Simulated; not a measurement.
# LiRh(100) (P-6m2 bulk, slab 10 Å thick): what a tunnelling microscope would see, part 2 of 2

The task: relax LiRh(100) (P-6m2 bulk, slab 10 Å thick) and compute the vacuum tail of its states by energy, as an STM tip samples it.

DFT PBE, scalar-relativistic, plane waves, PAW. The steps go on from the part before.

**3. Densities by energy window**

The windows are in eV from the zero of bias; a denser mesh resolves them.

Contents of input.yaml:

```yaml
crystal:
  lattice:
    - [2.65230046, 0.0, 0.0]
    - [0.0, 4.32660441, 0.0]
    - [0.0, 0.0, 27.9534914023]
  atoms:
    - { symbol: Rh, position: [0.0, 0.0, 0.3219633594] }
    - { symbol: Li, position: [0.5, 0.5, 0.3493536095] }
    - { symbol: Rh, position: [0.5, 0.0, 0.4041341197] }
    - { symbol: Li, position: [0.0, 0.5, 0.4315243698] }
    - { symbol: Rh, position: [0.0, 0.0, 0.48630487] }
    - { symbol: Li, position: [0.5, 0.5, 0.5143730318] }
    - { symbol: Rh, position: [0.5, 0.0, 0.568217136] }
    - { symbol: Li, position: [0.0, 0.5, 0.5979789912] }
    - { symbol: Rh, position: [0.0, 0.0, 0.6500593822] }
    - { symbol: Li, position: [0.5, 0.5, 0.6848199625] }
basis:
  ecutwfc: 420.0
  fft_grid_basis: typed
kpoints:
  mp_grid: { grid: [19, 12, 1] }
hamiltonian:
  xc: pbe
scf:
  occupations: { method: gaussian, width: 0.1 }
output:
  forces: true
  eigenvalues: true
  band_densities:
    - { e_range: [-2.0, -1.0] }
    - { e_range: [-1.0, -0.5] }
    - { e_range: [-0.5, -0.25] }
    - { e_range: [-0.25, 0.0] }
    - { e_range: [0.0, 0.25] }
    - { e_range: [0.25, 0.5] }
    - { e_range: [0.5, 1.0] }
    - { e_range: [1.0, 1.5] }
  band_residual_tolerance: 1.0e-05
  write_potential: true
  elf: true
  write_density: true
  volumetric_format: npy
efield:
  axis: 3
  dipole_correction: true
  ramp_width: 0.04
checkpoint:
  read: start.run
  write: ck
  compress: false
  write_wavefunctions: false
  write_every: 100000
```

On the command line:

```sh
dft run input.yaml --threads 2 --pin off --max-ram 4423MiB --backend cpu --events-out ev --progress --plain --runs-dir out
```

The log of the run:

```text
Warning: checkpoint.read: spin treatment differs: saved collinear, current unpolarized; the saved charge density seeds this run and the saved magnetisation is not carried: this deck is unpolarised; the saved density holds an absolute magnetisation of 3.3e-4 μB; saved orbitals and DFT+U occupations are not carried; the saved PAW projector densities are carried summed over spin
Warning: RAYON_NUM_THREADS=2 ignored (pool sized by the plan → 2); use --threads N
Engine: dft, x86_64-unknown-linux-gnu
Pseudopotentials: kind: paw
Pseudopotential: Rh, paw, valence charge 17, recommended cutoff 420 eV (normal), Rh.paw
Pseudopotential: Li, paw, valence charge 3, recommended cutoff 420 eV (normal), Li.paw
Functional definition: PBE
  parameter kappa = 0.804
  parameter beta = 0.06672455060314922
  exchange = pbe_x(kappa = kappa, mu = beta*pi^2/3)
  correlation = pbe_c(beta = beta)
Crystal: 10 atoms, lattice volume = 320.779 Å³
Basis set: ecut = 420 eV, 6351 PW (Γ), exchange–correlation on 36×60×384 points (8 copies of the dense FFT grid, shifted against one another)
Bands: 60, of which v1, the nominal top of the filled ones, is band 50 counted from 1 (49 counted from 0)
Symmetry: 4 space group operations
Space group: Pmm2 (ITA 25), of the structure as read, at distance tolerance 6.8e-5 Å
k-points: 70 of 228
Non-local potential: Rh, projectors of the file, l = 0: 3, l = 1: 2, l = 2: 2, l = 3: 1
Non-local potential: Li, projectors of the file, l = 0: 3, l = 1: 2, l = 2: 1
PAW form: soft (Blöchl's): semilocal exchange-correlation on the pseudo side does not see the compensation charge
PAW one-centre angular grid: Rh, 590 points (default); XC on 64 Gauss nodes
PAW one-centre angular grid: Li, 110 points (default); XC on 64 Gauss nodes
Initial density: read from a saved state, or passed on in memory by an earlier SCF of this step, an earlier step, the calling program or the single point that the run made first
Initial wavefunctions: pseudopotential atomic-orbital guess
Functional: x = pbe(κ = 0.804, μ = 0.2195149727645171), c = pbe(β = 0.06672455060314922)
iter 1 solved again at ethr=3.09e-5 eV; its pass at ethr=3.10e-3 eV (dr2=3.09e-2 eV) is discarded
SCF iter   1: F=—  HF=-33037.484179 eV  |F-HF|=—  |Δ(HF+E_count)|=         —  Δρ=3.40e-3  dr2=2.30e-2  ethr=3.09e-5  p=0.060 e·Å  D=3.36e-2 V/Å  ΔV_dip=-0.94 eV  dr2_dipole=1.98e-3  V_vac-E_F(+/−)=3.54/4.48 eV  ⟨swp⟩=3.2  Hψ=27062  notcnv=0
efield: sawtooth ramp at fractional position 0.9800 (handed on by an earlier solve), width 0.0400; the density the first Hamiltonian is built on has a dipole p = 0.060 e·Å; the dipole correction subtracts the counter field D = 3.36e-2 V/Å, which shifts the + side's vacuum level by -0.94 eV against the − side's; the planar-averaged density in the ramp window peaks in size at 2.4e-6 e/Å³
preconditioner: auto → LDOS  [metal: Δε(μ)=0.002 eV  Ē_g=4.373 eV  σ=0.100 eV  W_gap=0.01  n_scr=48 (ndim 8)  ℏωp=14.7 eV  f_vac=0.538  D(μ)=9.74/eV (n_scr^D=54)  β→1.0]
SCF iter   2: F=—  HF=-33037.482454 eV  |F-HF|=—  |Δ(HF+E_count)|=   1.72e-3  Δρ=2.36e-3  dr2=1.32e-2  ethr=2.30e-5  p=0.060 e·Å  D=3.37e-2 V/Å  ΔV_dip=-0.94 eV  dr2_dipole=1.42e-3  V_vac-E_F(+/−)=3.55/4.49 eV  ⟨swp⟩=2.4  Hψ=7341  notcnv=0
SCF iter   3: F=—  HF=-33037.480758 eV  |F-HF|=—  |Δ(HF+E_count)|=   1.70e-3  Δρ=4.33e-4  dr2=7.65e-4  ethr=1.32e-5  p=0.060 e·Å  D=3.37e-2 V/Å  ΔV_dip=-0.94 eV  dr2_dipole=8.76e-5  V_vac-E_F(+/−)=3.55/4.49 eV  ⟨swp⟩=2.3  Hψ=6772  notcnv=0  defer=2
SCF iter   4: F=—  HF=-33037.480704 eV  |F-HF|=—  |Δ(HF+E_count)|=   5.43e-5  Δρ=1.24e-4  dr2=1.83e-4  ethr=7.65e-7  p=0.060 e·Å  D=3.37e-2 V/Å  ΔV_dip=-0.94 eV  dr2_dipole=5.17e-5  V_vac-E_F(+/−)=3.55/4.49 eV  ⟨swp⟩=2.0  Hψ=5732  notcnv=0  defer=2
SCF iter   5: F=—  HF=-33037.480709 eV  |F-HF|=—  |Δ(HF+E_count)|=   5.23e-6  Δρ=1.02e-4  dr2=4.06e-5  ethr=1.83e-7  p=0.060 e·Å  D=3.38e-2 V/Å  ΔV_dip=-0.94 eV  dr2_dipole=1.66e-6  V_vac-E_F(+/−)=3.55/4.49 eV  ⟨swp⟩=2.0  Hψ=5801  notcnv=0  defer=2
SCF iter   6: F=—  HF=-33037.480863 eV  |F-HF|=—  |Δ(HF+E_count)|=   1.54e-4  Δρ=2.26e-5  dr2=4.04e-6  ethr=4.06e-8  p=0.060 e·Å  D=3.38e-2 V/Å  ΔV_dip=-0.94 eV  dr2_dipole=1.27e-7  V_vac-E_F(+/−)=3.55/4.49 eV  ⟨swp⟩=2.0  Hψ=5841  notcnv=0  defer=2
SCF iter   7: F=—  HF=-33037.480865 eV  |F-HF|=—  |Δ(HF+E_count)|=   2.83e-6  Δρ=1.09e-5  dr2=9.96e-7  ethr=4.04e-9  p=0.060 e·Å  D=3.38e-2 V/Å  ΔV_dip=-0.95 eV  dr2_dipole=8.57e-10  V_vac-E_F(+/−)=3.55/4.49 eV  ⟨swp⟩=1.9  Hψ=5142  notcnv=0  defer=2
SCF iter   8: F=-33037.480867 eV  HF=-33037.480867 eV  |F-HF|=1.57e-7  |Δ(HF+E_count)|=   1.80e-6  Δρ=2.84e-6  dr2=6.53e-8  ethr=1.00e-10  p=0.060 e·Å  D=3.38e-2 V/Å  ΔV_dip=-0.95 eV  dr2_dipole=3.09e-9  V_vac-E_F(+/−)=3.55/4.49 eV  ⟨swp⟩=18.4  Hψ=35687  notcnv=0
SCF 1 converged in 8 iterations: F = -33037.480867 eV  dr2 = 6.53e-8
NSCF: frozen V_eff on 38 k-points
efield: sawtooth ramp at fractional position 0.9800 (kept from the solve that this one continues, or follows in the run), width 0.0400; the density the first Hamiltonian is built on has a dipole p = 0.060 e·Å; the dipole correction subtracts the counter field D = 3.38e-2 V/Å, which shifts the + side's vacuum level by -0.95 eV against the − side's; the planar-averaged density in the ramp window peaks in size at 2.2e-6 e/Å³
WARN: The output density's exchange-correlation potential varies sharply where the density is thin. Do not read a vacuum level from v_tot or v_xc, or from such a field of the output density. On a cell that repeats whose density bears no net charge and no dipole along the vacuum's axis use v_es (v_loc + v_h of the components); under efield.dipole_correction with no amplitude use v_es + v_field, which holds any external_charges[].barrier, or the levels of the report's work_function block, which leave it out; under a non-zero efield.amplitude the vacuum is tilted and has no level; on a cell that repeats and bears such a dipole with no correction it is tilted too, and efield.dipole_correction with no amplitude gives each side of its ramp a level where efield: is served; in a cell that repeats whose density bears a net charge (total_charge, or a fill off its count) it is curved and has none; of a slab under crystal.periodic whose density bears no net charge use v_es, which has a level on each side, short of where the two are joined; of another it falls or rises all the way out and has none; of a slab beside external_charges read slab_vacuum_level instead, which it has where they leave it neutral. The grid or the basis barely resolves most such structure, and the values can differ between equally converged runs; as a rule a tighter scf.convergence.dr2_threshold does not remove it. Where the density itself ripples (under the LDA too) a higher basis.ecutwfc lessens it. The files hold the spikes' plane waves up to the density's cutoff. Files: v_tot_of_output_density and the like, and their columns of v_z.tsv (output.write_potential); v_xc_of_output_density and the like, and their columns of v_comp_z.tsv (output.write_potential_components). Measured: with its Gaussian average of σ = 0.25 Å subtracted twice, the exchange-correlation potential is over 0.1 eV at 10 of the grid points where the equally averaged density (valence and model cores) is under 1e-3 e/Å³, and 0.324 eV at the most among them, at an averaged density of 5.0e-9 e/Å³. The input density's (outcome.potential() and, of a run that writes arrays, v_tot and v_xc) is over 0.1 eV, so measured, at 1333 points of its own thin density, 0.214 eV at the most. See output.write_potential in the manual, Limitations
SCF converged after 8 iterations
Free energy (F): -33037.480867 eV
Harris-Foulkes:  -33037.480867 eV  (|F-HF|=1.57e-7)
Internal energy: -33037.430980 eV  (E = F + TS)
E sigma→0 (E₀):  -33037.455924 eV
Entropy (-TS):   -0.049887 eV (-4.989 meV/atom)
Fermi energy:    2.753948 eV
Dipole field:    D = 0.033769 V/Å  (p = 0.059864 e·Å, saw-weighted, corrected)
Work function:   Φ+ = 3.5479 eV   Φ− = 4.4918 eV
Levels:          The Fermi level and band energies are counted from a zero that moves with the ramp; work functions are not
--- Per-component energies (eV) ---
  E_band       = -2430.368513
  E_kinetic    = 2978.341770
  E_local      = -141871.897399  (includes V_loc(G=0)·N_el)
  E_nonlocal   = 1618.285370
  E_hartree    = 68863.685845
  E_xc         = -1159.609432
  E_vxc        = -1456.765045  (∫ρ·V_xc dr)
  E_paw        = -18044.392261  (= ΣΔE_a)
  E_vpaw       = -1426.567401  (= ΣTr[D̂ρ^β])
  E_aug_tail   = 0.004551  (compensation charges beyond the density's cutoff)
  E_efield     = 0.001011  (sawtooth field / dipole correction)
  E_vefield    = 0.893413  (∫n·V_field dr)
  E_ewald      = 54578.149565
  E_smearing   = -0.049887  (= −TS)
  E_closure    = 0.000000  (closes the sum)
  Σ components = -33037.480867   (vs F -33037.480867, Δ=0.00e0)
--- Forces (eV/Å), atoms counted from 1 ---
  atom   1  Rh    -0.00000000     0.00000000     0.72119183
  atom   2  Li     0.00000000    -0.00000000    -0.45223253
  atom   3  Rh     0.00000000     0.00000000    -0.33001841
  atom   4  Li     0.00000000    -0.00000000     0.00590207
  atom   5  Rh    -0.00000000     0.00000000    -0.01758139
  atom   6  Li     0.00000000     0.00000000     0.01738718
  atom   7  Rh     0.00000000    -0.00000000     0.09949862
  atom   8  Li    -0.00000000     0.00000000     0.04899296
  atom   9  Rh     0.00000000    -0.00000000    -0.09849459
  atom  10  Li    -0.00000000     0.00000000     0.00537911
  max |Σ_I F_I| component: 2.49e-5 eV/Å
--- Band table (eV; the first three rows and the last of 70) ---
  k-point 0: bands = ["-75.2666", "-75.2249", "-75.1774", "-74.9100", "-74.7718", "-43.5256", "-43.3226", "-43.1300", "-43.0829", "-43.0792", "-43.0226", "-42.9596", "-42.8773", "-42.8206", "-42.7941", "-42.7689", "-42.7529", "-42.7216", "-42.6553", "-42.6188", "-42.4097", "-42.4022", "-42.3729", "-42.3578", "-42.2674", "-2.8246", "-2.0673", "-1.9519", "-1.5874", "-1.3880", "-0.6676", "-0.5896", "-0.3447", "-0.1360", "-0.0650", "0.4109", "0.4967", "0.5704", "0.7038", "0.8877", "0.9238", "1.0629", "1.5737", "1.6558", "2.0579", "2.4131", "2.5157", "2.6002", "2.6443", "2.8124", "3.0104", "3.0854", "3.1503", "3.4341", "4.0593", "4.1838", "4.2919", "5.6436", "5.9455", "6.9126"]
  k-point 1: bands = ["-75.2666", "-75.2249", "-75.1774", "-74.9100", "-74.7718", "-43.5254", "-43.3224", "-43.1304", "-43.0830", "-43.0792", "-43.0226", "-42.9596", "-42.8796", "-42.8221", "-42.7953", "-42.7689", "-42.7529", "-42.7216", "-42.6551", "-42.6187", "-42.4135", "-42.3998", "-42.3714", "-42.3569", "-42.2637", "-2.8046", "-2.0440", "-1.9498", "-1.5787", "-1.3783", "-0.6389", "-0.6051", "-0.3244", "-0.1772", "0.0045", "0.4652", "0.5052", "0.5727", "0.7095", "0.8883", "0.9645", "1.0816", "1.5743", "1.6400", "2.0755", "2.4076", "2.5160", "2.5956", "2.6309", "2.8087", "3.0076", "3.0829", "3.1824", "3.4345", "4.0595", "4.1120", "4.2174", "5.4156", "5.9820", "6.8005"]
  k-point 2: bands = ["-75.2666", "-75.2249", "-75.1774", "-74.9100", "-74.7718", "-43.5248", "-43.3218", "-43.1315", "-43.0830", "-43.0792", "-43.0226", "-42.9596", "-42.8858", "-42.8263", "-42.7982", "-42.7689", "-42.7529", "-42.7216", "-42.6548", "-42.6184", "-42.4230", "-42.3934", "-42.3673", "-42.3546", "-42.2544", "-2.7499", "-1.9810", "-1.9438", "-1.5572", "-1.3506", "-0.6441", "-0.5482", "-0.2708", "-0.2200", "0.1468", "0.4919", "0.5648", "0.6296", "0.7743", "0.8898", "1.0297", "1.1818", "1.5758", "1.5935", "2.1235", "2.3926", "2.5170", "2.5831", "2.5858", "2.7985", "2.9997", "3.0761", "3.2706", "3.4355", "3.6857", "4.0598", "4.2944", "4.8756", "6.0047", "6.1182"]
  k-point 69: bands = ["-75.2021", "-75.1869", "-75.1416", "-74.8667", "-74.7269", "-43.5482", "-43.5369", "-43.4685", "-43.3236", "-43.2700", "-43.1621", "-43.0992", "-43.0983", "-43.0629", "-42.8183", "-42.7849", "-42.7631", "-42.7552", "-42.6363", "-42.5889", "-42.3655", "-42.3557", "-42.3387", "-42.3338", "-42.2397", "-1.7538", "-1.7402", "-1.0005", "-0.8414", "-0.8030", "-0.7972", "-0.5468", "-0.4336", "-0.1576", "-0.0513", "1.1782", "1.3827", "1.6823", "1.8157", "1.8757", "2.0548", "2.0783", "2.0968", "2.1658", "2.2076", "2.2939", "2.4254", "2.7386", "3.3841", "3.8446", "4.7648", "4.9100", "5.0309", "5.3574", "5.3900", "5.6089", "5.8605", "6.0608", "6.4652", "7.2019"]
--- Band densities, each state counted as filled ---
  window                                       electrons  max residual (eV)  cut levels
  e_range: [-2, -1]                            13.359649             3.5e-9           0
  e_range: [-1, -0.5]                           6.728070             3.4e-9           0
  e_range: [-0.5, -0.25]                        3.166667             4.3e-9           0
  e_range: [-0.25, 0]                           2.543860             5.7e-9           0
  e_range: [0, 0.25]                            2.500000             4.9e-6           0
  e_range: [0.25, 0.5]                          0.868421             3.4e-6           0
  e_range: [0.5, 1]                             2.201754             3.3e-6           0
  e_range: [1, 1.5]                             1.903509             3.3e-6           0
```

Wall time 85 s (2 threads of Intel Xeon Platinum 8488C (Sapphire Rapids), shared host); peak memory 1.2 GiB.

This gives work function 3.55 eV (top face), 4.49 eV (bottom face); dipole along +c 0.060 e·Å per cell.

band_densities.tsv:

```
# window	n_electrons	max_residual_ev	n_cut_levels
# fermi_ev = 2.753948
# range_zeros_ev = 2.753948
# range_zeros_ev: from where a range's energies are measured, in spin up and in spin down where the run solves two channels
e_range_-2_-1	13.359649	3.456e-9	0
e_range_-1_-0.5	6.728070	3.351e-9	0
e_range_-0.5_-0.25	3.166667	4.341e-9	0
e_range_-0.25_0	2.543860	5.729e-9	0
e_range_0_0.25	2.500000	4.873e-6	0
e_range_0.25_0.5	0.868421	3.430e-6	0
e_range_0.5_1	2.201754	3.256e-6	0
e_range_1_1.5	1.903509	3.340e-6	0
```

**4. STM images**

Images follow the Tersoff–Hamann model: the current is the local density of the sample's states between the Fermi level and the bias, at the tip's centre.

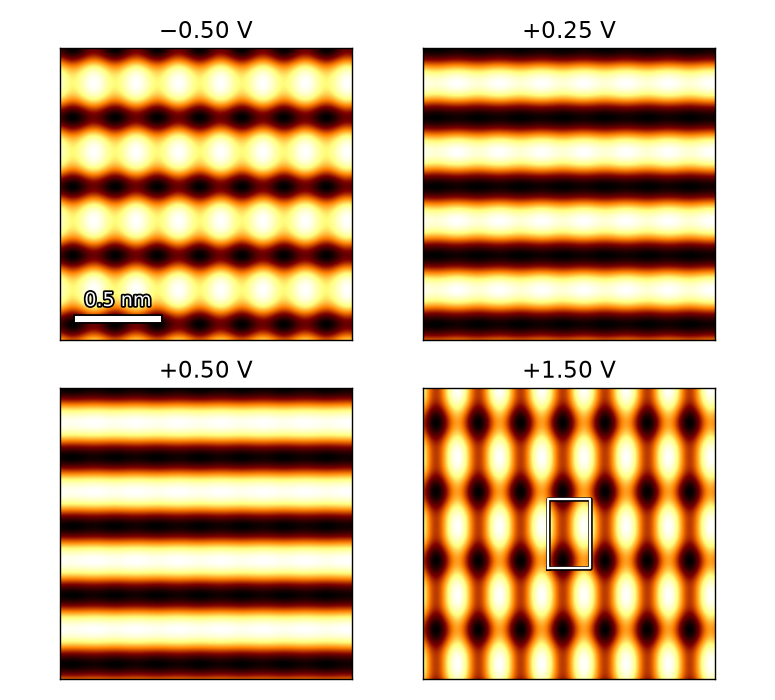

Constant-height images of LiRh(100) (P-6m2 bulk, slab 10 Å thick) at 4 sample biases, each on its own colour scale; the last shows the surface cell.

> How do the images change with bias?

```
   bias  height (Å)  bright/dark                               brightest over
−0.50 V         2.5          1.1  Rh atoms about 1.0 Å below slab's top atoms
+0.25 V         2.5          1.5  Rh atoms about 1.0 Å below slab's top atoms
+0.50 V         2.5          1.3  Rh atoms about 1.0 Å below slab's top atoms
+1.50 V         2.5          1.1  Li atoms about 2.4 Å below slab's top atoms
```

The slab has states at the Fermi level, though not all of them need reach the top face. Its work function (top face) is 3.55 eV.

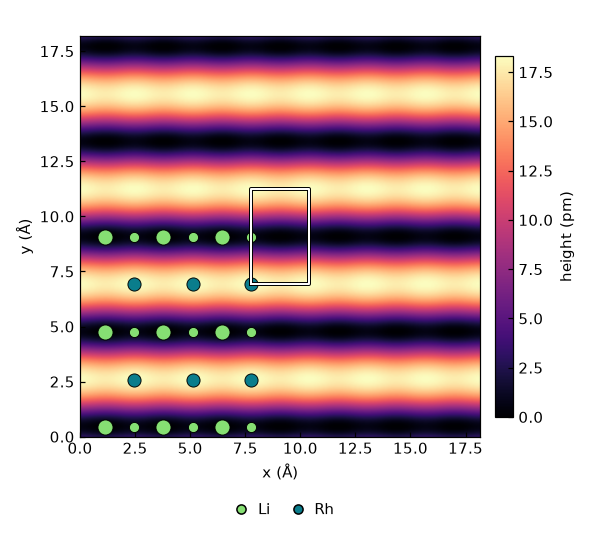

Constant-current image at a set point of 1.2 × 10⁻⁴ e/Å³, bias +0.25 V (empty states); exposed atoms are drawn over one corner and one cell is outlined.

The brightest spots lie over the Rh atoms about 1.0 Å below the slab's top atoms; the darkest points are over the top Li atoms. The corrugation is 18 pm at a mean tip height of 3.0 Å.

**5. More from the same densities**

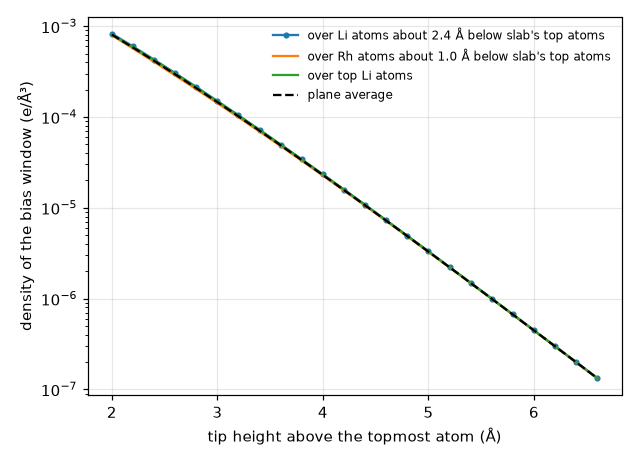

Approach curves over LiRh(100) (P-6m2 bulk, slab 10 Å thick) at a sample bias of −0.25 V.

> Estimate the decay constant and the apparent barrier, and compare with the vacuum level.

Near 4 Å the plane average falls as exp(−1.90 z/Å), a factor of 6.7 per ångström, which gives an apparent barrier of 3.4 eV (0.952 eV Å² times the slope squared). The vacuum level lies 3.55 eV above zero bias. The two are close, as expected where zone-centre states near the Fermi level carry the current.

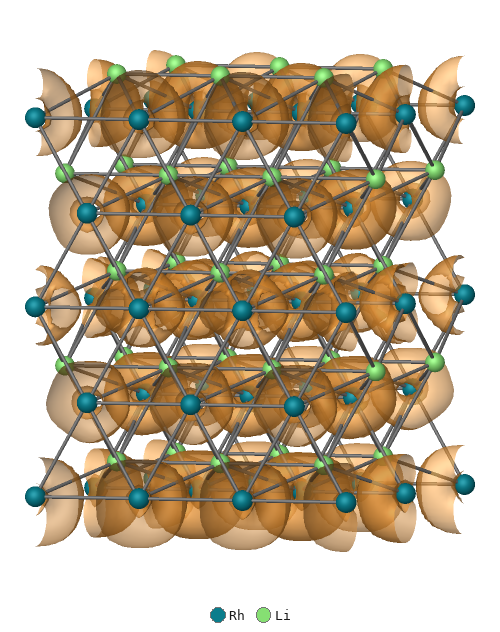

Density of all states between 0.00 and +0.25 eV from the Fermi level in LiRh(100) (P-6m2 bulk, slab 10 Å thick): orange isosurface at 2.4 × 10⁻² e/Å³, seen from the side.

The density is that of the smooth PAW orbitals, smoothed near the nuclei.

> How is this energy window spread over the atomic planes?

The window holds 2.5 states per cell. Shares by plane, top to bottom: Li 6 %, Rh 16 %, Li 4 %, Rh 11 %, Li 4 %, Rh 14 %, Li 5 %, Rh 12 %, Li 5 %, Rh 22 %. 

**6. Summary of results**

What follows sums up all 2 parts.

| quantity | value |
| --- | --- |
| work function, top face | 3.55 eV |
| gap of the slab on its mesh | none (metal) |
| corrugation at +0.25 V, tip 3.0 Å up | 18 pm |

In words: At +0.25 V the brightest spots lie over the Rh atoms about 1.0 Å below the slab's top atoms; the darkest points are over the top Li atoms. The model has an s-wave tip and no tip-sample forces.
